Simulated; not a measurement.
# Au: thermal expansion from first principles

Gold (Au) in the cubic space group Fm3̄m, with a = 4.083 Å. Computed with PBEsol phonons from the program in the quasi-harmonic approximation.

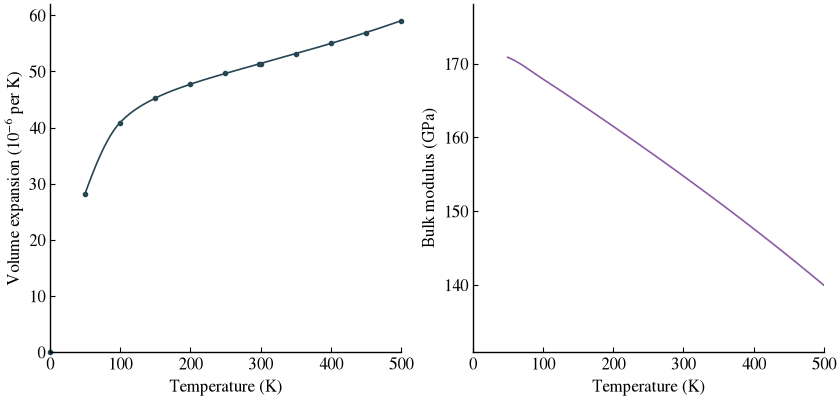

At 300 K the volume grows by 51.4 × 10⁻⁶ per kelvin, which is 17.1 × 10⁻⁶ for a length. The bulk modulus falls from 172 GPa near 0 K to 140 GPa at 500 K. The quasi-harmonic approximation behind this lets the phonons depend on the volume and on nothing else, which fails near melting.

The run (DFPT phonons and thermal expansion, PBEsol, Au, 1 atom, k-mesh 20×20×20, cutoff 487.2 eV, q-mesh 4×4×4) took 21 min on 8 threads of Arm Neoverse V1, shared host.
